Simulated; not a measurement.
# Lattice vibrations of BaRu₂As₂ along high-symmetry lines

BaRu₂As₂, tetragonal, space group I4/mmm (No. 139); a = 4.144 Å and c = 12.048 Å. The phonons were computed with PBEsol by density-functional perturbation theory on 4 × 4 × 4 wavevectors, at the computed lattice constants. Dots mark the points of the path between which the lines are smooth curves.

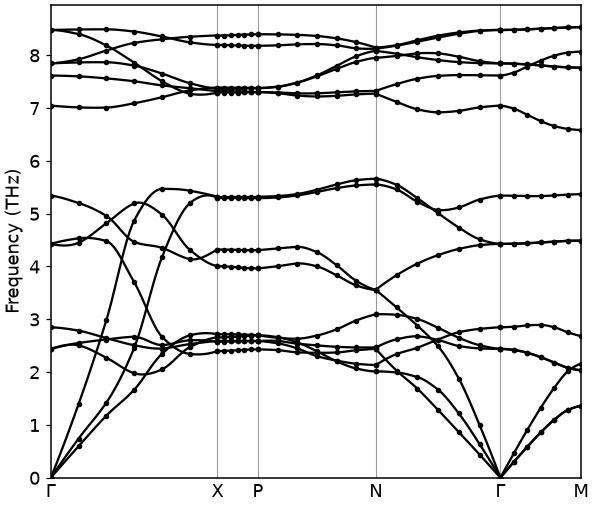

**What is the widest gap in the spectrum on these lines?** It runs from 5.66 to 6.58 THz, with nine branches below it.

**How many atoms does the primitive cell hold, judging by the number of branches?** Five: there are 15 branches, three for each atom.

**Which of the acoustic branches coincide along a line from Γ?** Along Γ–M, for example, the two lowest branches coincide: they are the transverse acoustic pair, which reaches 1.36 THz at M.

**What is the highest frequency on the path, in THz and in cm⁻¹?** 8.53 THz, which is 285 cm⁻¹.

Measured cost: 4.8 min on 1 × NVIDIA GB200 with 16 threads of Arm Neoverse V2, shared host (DFPT phonons and electron-phonon coupling, PBEsol, BaAs2Ru2, 5 atoms, k-mesh 12×12×12, cutoff 420 eV, q-mesh 4×4×4, dense mesh 20×20×20).
